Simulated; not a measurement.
# BP (triplet): trial inputs and their diagnosis at distance B1–P2 = 3.849 Å

2 inputs are run for BP (triplet) as typed; the log has to tell whether the result can be used and what must change.

Program: an electronic-structure code, Gaussian basis. Level of theory: the settings change from run to run. These are calculated values, not measurements.

22 further runs of the same task are left out: 1 for a known fault of the program, 16 that didn't finish, 5 set aside as unsound or not needed. Runs told in other sessions of the task aren't counted.

## Step 1: What is computed

The geometry derives from a PBE0/def2-TZVP stationary point (not a proven minimum). One bond is set to the value named and the two fragments are kept rigid.

2 atoms, charge 0, spin multiplicity 3.

Atoms are counted from 1 here; the program's logs count them from 0.

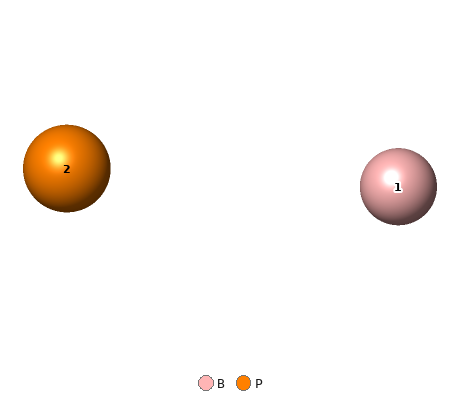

The geometry (boron pink, phosphorus orange); atoms are numbered from 1 in the order of the file.

Coordinates:

```xyz
2
BP
B     0.0000    0.0000    0.0000
P     0.0000    0.0000    3.8490
```

## Step 2: Attempt 1

in.yaml reads:

```yaml
crystal:
  periodic: [false, false, false]
  atoms:
    - {symbol: B, position_ang: [0.000000, 0.000000, 0.000000]}
    - {symbol: P, position_ang: [0.000000, 0.000000, 3.849000]}
basis:
  gaussian: {orbitals: 6-31G}
magnetization: {spin_polarized: false, initial_magnetization: 2}
hamiltonian: {pseudopotentials: {relativity: none}}
correlation: {method: fic_mrcisd_q_relaxed, electrons: outside_noble_gas, active_space: {window: {electrons: 2, orbitals: 7}}}
scf: {lower_state_search: off}
scf: {max_iter: 3}
```

On the command line:

```console
> dft run in.yaml --threads 1 --pin off --events-out ev --progress --plain --max-ram 2393MiB
```

Output:

```text
Error: YAML parse error: error: line 12 column 1: duplicate mapping key: scf, set DuplicateKeyPolicy in Options if acceptable
  --> <input>:12:1
   |
10 | correlation: {method: fic_mrcisd_q_relaxed, electrons: outside_no…
11 | scf: {lower_state_search: off}
12 | scf: {max_iter: 3}
   | ^ duplicate mapping key: scf, set DuplicateKeyPolicy in Options if acceptable
```

Wall time 0.03 s (1 thread of Intel Xeon at 2.80GHz, shared host).

**Diagnosis.** The program refused the input before any cycle. The line that matters: «line 12 column 1: duplicate mapping key: scf, set DuplicateKeyPolicy in Options if acceptable» The same key is given twice at one level. Remedy: keep one of the two, with both settings in it.

## Step 3: Attempt 2

in.yaml reads:

```yaml
crystal:
  periodic: [false, false, false]
  atoms:
    - {symbol: B, position_ang: [0.000000, 0.000000, 0.000000]}
    - {symbol: P, position_ang: [0.000000, 0.000000, 3.849000]}
basis:
  gaussian: {orbitals: def2-mTZVP}
magnetization: {spin_polarized: false, initial_magnetization: 2}
correlation: {method: fic_mrcisd_q, electrons: outside_noble_gas, active_space: {window: {electrons: 4, orbitals: 4}, states: [{multiplicity: 3, irrep: Sigma, weights: [1]}]}}
```

Same command.

Output:

```text
Functional definition: HF
  name "HF"
  cite "Fock, Z. Phys. 61, 126 (1930) doi:10.1007/BF01340294"
  parent pbe
  exchange = exact_x
  correlation = 0
596 factors; integrals over basis functions are off by at most 1.1e-7 eV
mean field evaluation 1: about -9933.8532 eV, gradient 1.2e1 eV
mean field evaluation 2: about -9933.8536 eV, gradient 1.2e1 eV
mean field evaluation 4: about -9922.7686 eV, gradient 3.5e1 eV
mean field evaluation 8: about -9934.3306 eV, gradient 9.2e0 eV
mean field evaluation 16: about -9935.9847 eV, gradient 2.9e-6 eV
mean field evaluation 32: about -9936.1335 eV, gradient 2.8e-5 eV
mean field evaluation 64: about -9935.3674 eV, gradient 1.1e1 eV
mean field evaluation 96: about -9935.9547 eV, gradient 7.9e-4 eV
mean field evaluation 128: about -9936.1376 eV, gradient 1.2e-1 eV
mean field evaluation 160: about -9936.0958 eV, gradient 2.2e-1 eV
mean field evaluation 192: about -9935.9847 eV, gradient 3.5e-1 eV
mean field evaluation 224: about -9936.1533 eV, gradient 3.3e-2 eV
mean field evaluation 256: about -9936.2365 eV, gradient 9.0e-2 eV
mean field evaluation 288: about -9935.9397 eV, gradient 1.2e0 eV
mean field evaluation 320: about -9936.0850 eV, gradient 1.6e-3 eV
mean field evaluation 352: about -9936.0191 eV, gradient 4.1e-1 eV
mean field evaluation 384: about -9936.0850 eV, gradient 5.5e-6 eV
mean field evaluation 416: about -9936.1538 eV, gradient 9.0e-6 eV
mean field -9936.23677042 eV, -365.1499662898 hartree, gradient 2.4e-6 eV, S^2 2.000000; 26 other end points of the search recorded, 0 dependent functions left out
reference -9936.23677042 eV, -365.1499662898 hartree; 11, 9 occupied and 30, 32 virtual orbitals, 596 factors
Error: the irrep Sigma is not accepted for these orbitals, which take A1, B1, B2, A2, or 1 to 4
```

Run time: 3.2 s. Hardware: 1 thread of Intel Xeon at 2.80GHz, shared host.

Diagnosis: The run stopped with an error. The symmetry label isn't among those of the (sub)group in which the program labels its orbitals. Cure: name an irrep that the log lists.

## Step 4: Summary

| attempt | level | ended | cause | time |
| --- | --- | --- | --- | --- |
| 1 | MRCISD+Q(relaxed)(2,7)/6-31G | refused | the same key is given twice at one level | 0.03 s |
| 2 | MRCISD+Q(4,4)/def2-mTZVP | stopped by an error | the symmetry label isn't among those of the (sub)group in which the program labels its orbitals | 3.2 s |

1 refused, 1 stopped by an error.
